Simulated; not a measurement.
Be3Tl: single-point calculation

The run: single-point calculation of Be3Tl (P6₃/mmc, 8 atoms in the cell). Method and program: DFT, PBEsol, plane waves, PAW, no spin polarisation.

The structure was made by swapping elements on the sites of another compound; it need not be a known phase. Figures and captions count atoms from 1; the log counts them from 0 in places.

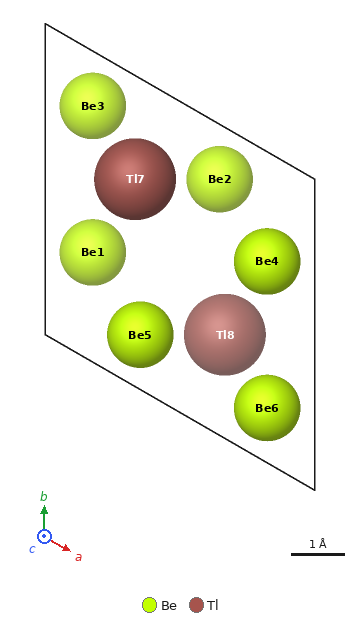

*The structure (spheres-only view of the cell of the calculation, along the c axis; atoms are numbered from 1 in the order of the input).*

**Input file**
```yaml
crystal:
  lattice:
    - [5.9631162079, 0.0, 0.0]
    - [-2.981558104, 5.1642101218, 0.0]
    - [0.0, 0.0, 4.5021033125]
  atoms:
    - { symbol: Be, position: [0.176327355, 0.35265471, 0.25] }
    - { symbol: Be, position: [0.64734529, 0.823672645, 0.25] }
    - { symbol: Be, position: [0.176327355, 0.823672645, 0.25] }
    - { symbol: Be, position: [0.823672645, 0.64734529, 0.75] }
    - { symbol: Be, position: [0.35265471, 0.176327355, 0.75] }
    - { symbol: Be, position: [0.823672645, 0.176327355, 0.75] }
    - { symbol: Tl, position: [0.3333333333, 0.6666666667, 0.75] }
    - { symbol: Tl, position: [0.6666666667, 0.3333333333, 0.25] }
basis:
  ecutwfc: "250 eV"
  ecutrho_ratio: 9
kpoints:
  mp_grid: { grid: [9, 9, 8] }
hamiltonian:
  xc: pbesol
scf:
  occupations: { method: gaussian, width: 0.1 }
output:
  forces: true
  eigenvalues: true
  stress: true
```

Run as:
```bash
dft run input.yaml --threads 1 --pin off --max-ram 2560MiB --backend cpu --events-out ev --progress --plain --runs-dir out
```

**Log**
```
Warning: basis.ecutwfc = 250 eV is below the records' recommended 420 eV, and the density's cutoff is lower with it unless basis.ecutrho_ratio is high enough to keep the records' density cutoff: compare with a run at a higher cutoff
Engine: dft, x86_64-unknown-linux-gnu
Pseudopotentials: kind: paw
Pseudopotential: Be, paw, valence charge 2, recommended cutoff 420 eV (normal), Be.paw
Pseudopotential: Tl, paw, valence charge 13, recommended cutoff 420 eV (normal), Tl.paw
Functional definition: PBEsol
  exchange = pbesol_x
  correlation = pbesol_c
Crystal: 8 atoms, lattice volume = 138.641 Å³
Basis set: ecut = 250 eV, 1277 PW (Γ), exchange–correlation on 96×96×72 points (8 copies of the dense FFT grid, shifted against one another)
Bands: 27, of which v1, the nominal top of the filled ones, is band 19 counted from 1 (18 counted from 0)
Symmetry: 24 space group operations
Space group: P63/mmc (ITA 194), of the structure as read, at distance tolerance 5.2e-5 Å
k-points: 60 of 648
Non-local potential: Be, projectors of the file, l = 0: 2, l = 1: 2, l = 2: 1
Non-local potential: Tl, projectors of the file, l = 0: 2, l = 1: 2, l = 2: 2, l = 3: 1
PAW form: soft (Blöchl's): semilocal exchange-correlation on the pseudo side does not see the compensation charge
PAW frozen core: Be, regenerated for the run's functional, and the local potential with it (the file was generated under x = pbe(κ = 0.804, μ = 0.2195149727645171), c = pbe(β = 0.06672455060314922))
PAW frozen core: Tl, regenerated for the run's functional, and the local potential with it (the file was generated under x = pbe(κ = 0.804, μ = 0.2195149727645171), c = pbe(β = 0.06672455060314922))
PAW one-centre angular grid: Be, 110 points (default); XC on 64 Gauss nodes
PAW one-centre angular grid: Tl, 590 points (default); XC on 64 Gauss nodes
Initial density: superposition of atomic densities (neutral atoms: chi_scale 0, normalization atom), corrected by the library's trained network
Initial wavefunctions: pseudopotential atomic-orbital guess
Functional: x = pbesol(κ = 0.804, μ = 0.12345679012345678), c = pbesol(β = 0.046)
SCF iter   1: F=—  HF=-23123.690526 eV  |F-HF|=—  |Δ(HF+E_count)|=         —  Δρ=1.32e-2  dr2=1.22e-1  ethr=1.77e-3  ⟨swp⟩=8.2  Hψ=9532  notcnv=0
preconditioner: auto → Kerker (q_TF=auto, 2.199 Å⁻¹)  [metal: Δε(μ)=0.032 eV  Ē_g=10.205 eV  σ=0.100 eV  W_gap=0.18  n_scr=26 (ndim 8)  ℏωp=19.4 eV  f_vac=0.000  D(μ)=3.69/eV (n_scr^D=26)]
SCF iter   2: F=—  HF=-23123.636119 eV  |F-HF|=—  |Δ(HF+E_count)|=   5.44e-2  Δρ=5.89e-3  dr2=2.29e-2  ethr=3.20e-4  ⟨swp⟩=2.0  Hψ=2653  notcnv=0  defer=1
SCF iter   3: F=—  HF=-23123.626474 eV  |F-HF|=—  |Δ(HF+E_count)|=   9.64e-3  Δρ=1.03e-3  dr2=1.86e-3  ethr=6.02e-5  ⟨swp⟩=2.0  Hψ=2114  notcnv=0  defer=1
SCF iter   4: F=—  HF=-23123.626019 eV  |F-HF|=—  |Δ(HF+E_count)|=   4.55e-4  Δρ=1.28e-4  dr2=6.38e-5  ethr=4.90e-6  ⟨swp⟩=2.0  Hψ=2046  notcnv=0  defer=1
SCF iter   5: F=—  HF=-23123.626051 eV  |F-HF|=—  |Δ(HF+E_count)|=   3.22e-5  Δρ=4.31e-5  dr2=5.53e-6  ethr=1.68e-7  ⟨swp⟩=2.5  Hψ=2273  notcnv=0  defer=1
SCF iter   6: F=—  HF=-23123.626049 eV  |F-HF|=—  |Δ(HF+E_count)|=   1.46e-6  Δρ=8.47e-6  dr2=1.12e-7  ethr=1.45e-8  ⟨swp⟩=2.1  Hψ=1925  notcnv=0  defer=1
SCF iter   7: F=-23123.626049 eV  HF=-23123.626049 eV  |F-HF|=2.32e-9  |Δ(HF+E_count)|=   5.38e-9  Δρ=2.39e-6  dr2=6.29e-9  ethr=2.63e-10  ⟨swp⟩=7.0  Hψ=5643  notcnv=0
SCF 1 converged in 7 iterations: F = -23123.626049 eV  dr2 = 6.29e-9
  greatest PAW one-centre occupation: 0.976 electrons in one spin orbital (limit 2), on the Tl atom at site 7 (counted from 0), in its partial waves of l = 2
```

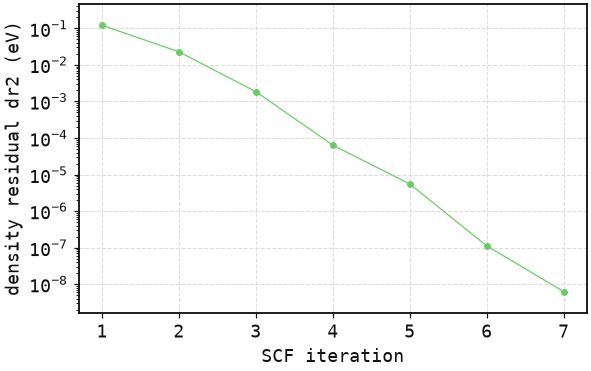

*Convergence of the self-consistent field: density residual dr2 against the SCF iteration.*

The residual falls at every step.

```
SCF converged after 7 iterations
Free energy (F): -23123.626049 eV
Harris-Foulkes:  -23123.626049 eV  (|F-HF|=2.32e-9)
Internal energy: -23123.607020 eV  (E = F + TS)
E sigma→0 (E₀):  -23123.616535 eV
Entropy (-TS):   -0.019029 eV (-2.379 meV/atom)
Fermi energy:    6.900265 eV
--- Per-component energies (eV) ---
  E_band       = -50.603950
  E_kinetic    = 758.890098
  E_local      = -2430.232268  (includes V_loc(G=0)·N_el)
  E_nonlocal   = 657.631835
  E_hartree    = 955.741459
  E_xc         = -559.146162
  E_vxc        = -389.667365  (∫ρ·V_xc dr)
  E_paw        = -20378.065523  (= ΣΔE_a)
  E_vpaw       = -558.706386  (= ΣTr[D̂ρ^β])
  E_aug_tail   = 0.000023  (compensation charges beyond the density's cutoff)
  E_ewald      = -2128.560200
  E_core_change = 0.133718  (= ΣΔE_core)
  E_smearing   = -0.019029  (= −TS)
  E_closure    = -0.000000  (closes the sum)
  Σ components = -23123.626049   (vs F -23123.626049, Δ=0.00e0)
--- Forces (eV/Å), atoms counted from 1 ---
  atom   1  Be     0.00000000    -0.42550324     0.00000000
  atom   2  Be     0.36849661     0.21275162     0.00000000
  atom   3  Be    -0.36849661     0.21275162     0.00000000
  atom   4  Be    -0.00000000     0.42550324     0.00000000
  atom   5  Be    -0.36849661    -0.21275162     0.00000000
  atom   6  Be     0.36849661    -0.21275162     0.00000000
  atom   7  Tl    -0.00000000     0.00000000     0.00000000
  atom   8  Tl     0.00000000    -0.00000000     0.00000000
  max |Σ_I F_I| component: 1.18e-16 eV/Å
--- Stress (GPa, compression-positive) ---
      -12.871070       0.000000       0.000000
       -0.000000     -12.871070      -0.000000
        0.000000      -0.000000     -12.434390
  P = ⅓ Tr σ = -12.7255 GPa (-127.255 kbar)
--- Band table (eV; the first three rows and the last of 60) ---
  k-point 0: bands = ["-5.2802", "-5.1635", "-5.1635", "-5.1399", "-5.0809", "-5.0809", "-5.0795", "-5.0795", "-5.0397", "-5.0397", "-3.0862", "0.5770", "2.8885", "2.8885", "3.6628", "3.9163", "4.0171", "4.0171", "5.9238", "8.4926", "8.8724", "8.8724", "9.2445", "9.2445", "9.5558", "9.8684", "10.7607"]
  k-point 1: bands = ["-5.2632", "-5.1729", "-5.1729", "-5.1211", "-5.0930", "-5.0930", "-5.0665", "-5.0665", "-5.0220", "-5.0220", "-2.9818", "0.5408", "2.9990", "2.9990", "3.1751", "3.7626", "4.0789", "4.0789", "6.9005", "7.0904", "8.3988", "8.3988", "8.5929", "8.5929", "9.0026", "10.8609", "11.1293"]
  k-point 2: bands = ["-5.1898", "-5.1788", "-5.1788", "-5.1379", "-5.1379", "-5.0840", "-5.0303", "-5.0303", "-4.9898", "-4.9898", "-2.6608", "0.2531", "2.4398", "3.3128", "3.3128", "4.0525", "4.2324", "4.2324", "5.5183", "7.3726", "7.5578", "7.5578", "7.5776", "7.5776", "9.0230", "11.1626", "11.8280"]
  k-point 59: bands = ["-5.1614", "-5.1614", "-5.1540", "-5.1540", "-5.0578", "-5.0578", "-5.0454", "-5.0454", "-5.0335", "-5.0335", "-0.6731", "-0.6731", "1.1873", "1.1873", "2.3816", "2.3816", "5.7539", "5.7539", "7.1369", "7.1369", "7.3808", "7.3808", "10.5919", "10.5919", "11.0322", "11.0322", "11.4225"]
```

**Results in brief**

- outcome: converged
- space group (tolerance 0.01 Å): P6₃/mmc (194)
- electrons treated: 38
- free energy: −23123.6260 eV
- Fermi energy: 6.900 eV
- gap on the k-point mesh: none (metallic)
- pressure: −12.73 GPa
- largest force (length of the vector): 0.426 eV/Å
- hardware: 1 thread of an x86-64 CPU, shared host
- wall time: 3.4 s
- peak memory: 0.46 GiB

**Remarks**

Settings chosen away from the usual ones: basis.ecutwfc set to 250 eV (from 420); basis.ecutrho_ratio set to 9. These settings are looser than, or depart from, a standard set-up, so the numbers are not reference values for this system. The program warns: the cutoff is below the recommended one. Spin–orbit coupling is left out, which matters for Tl.
